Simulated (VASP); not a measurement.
```cif
data_structure
_symmetry_space_group_name_H-M 'P 1'
_symmetry_Int_Tables_number 1
_cell_length_a 3.0144
_cell_length_b 3.0144
_cell_length_c 4.2630
_cell_angle_alpha 90.000
_cell_angle_beta 90.000
_cell_angle_gamma 90.000
_cell_volume 38.74
loop_
_atom_site_label
_atom_site_type_symbol
_atom_site_fract_x
_atom_site_fract_y
_atom_site_fract_z
_atom_site_occupancy
Co1 Co 0.00000 0.00000 0.00000 1
Co2 Co 0.50000 0.50000 0.50000 1
O1 O 0.00000 0.00000 0.50000 1
O2 O 0.50000 0.50000 0.00000 1
```

Space group Fm-3m; spin-polarised.

Method: VASP Kohn-Sham DFT of a periodic cell, r2SCAN, DFT+U, VASP PAW PBE potentials, recommended (VASP).

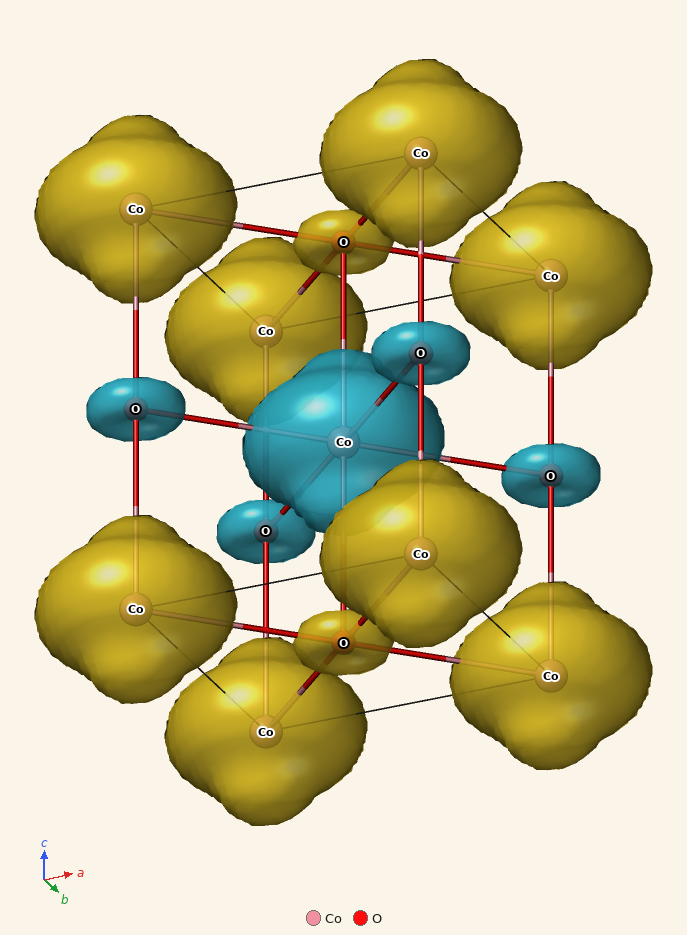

CoO. Isosurfaces of the spin density (up minus down) at +0.15 (yellow) and −0.15 e/Å³ (cyan), seen at an oblique angle. Sticks mark near contacts.

In a PAW calculation such maps are meaningful between the atoms, not at the nuclei.

### Which atoms carry the moments, and with what signs?

The spin density sits on Co: +2.8 μB and −2.8 μB in one cell of 4 atoms, with smaller moments on O (±0.11 μB): antiferromagnetic in this solution, which needn't be the ground state, with some nearest magnetic neighbours parallel and some opposed. The cell of the calculation (4 atoms) carries 0.0 μB of net spin moment.

Timing: the r2SCAN+U single point behind this (4 atoms in its input) took 11 min of wall time on one MPI rank of Intel Xeon Platinum 8375C (Ice Lake). The command was `mpirun -np 1 vasp_std > vasp.out`. The host was shared with other jobs.
